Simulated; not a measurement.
# Neighbours in BaZnAsF, shell by shell

BaZnAsF, tetragonal, space group P4/nmm (No. 129), a = 4.192 Å and c = 9.412 Å. The picture shows the structure after relaxing cell and atoms with PBEsol.

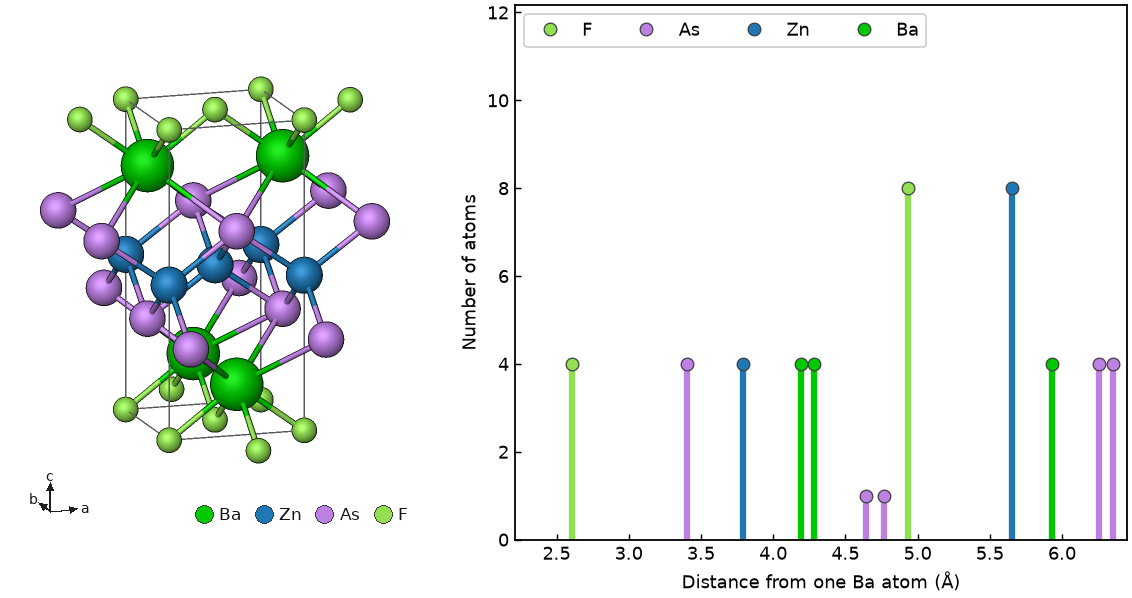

Counting outward from one Ba, the atoms come in shells: 4 F at 2.61 Å, 4 As at 3.40 Å, 4 Zn at 3.79 Å and 4 Ba at 4.19 Å. A pair distribution function has its peaks at these distances, each broadened by the atoms' motion. The nearest other Ba atoms lie 4.19 Å away, 1.61 times as far as the first shell.

| distance (Å) | element | atoms |
| --- | --- | --- |
| 2.605 | F | 4 |
| 3.405 | As | 4 |
| 3.791 | Zn | 4 |
| 4.192 | Ba | 4 |
| 4.285 | Ba | 4 |
| 4.643 | As | 1 |
| 4.769 | As | 1 |
| 4.936 | F | 8 |
| 5.652 | Zn | 8 |
| 5.929 | Ba | 4 |
| 6.255 | As | 4 |
| 6.350 | As | 4 |

Cost of the run (cell relaxation, PBEsol, BaZnAsF, 8 atoms, k-mesh 10×10×6, cutoff 420 eV): 2.1 min of wall time on 4 threads of Arm Neoverse V2, shared host.
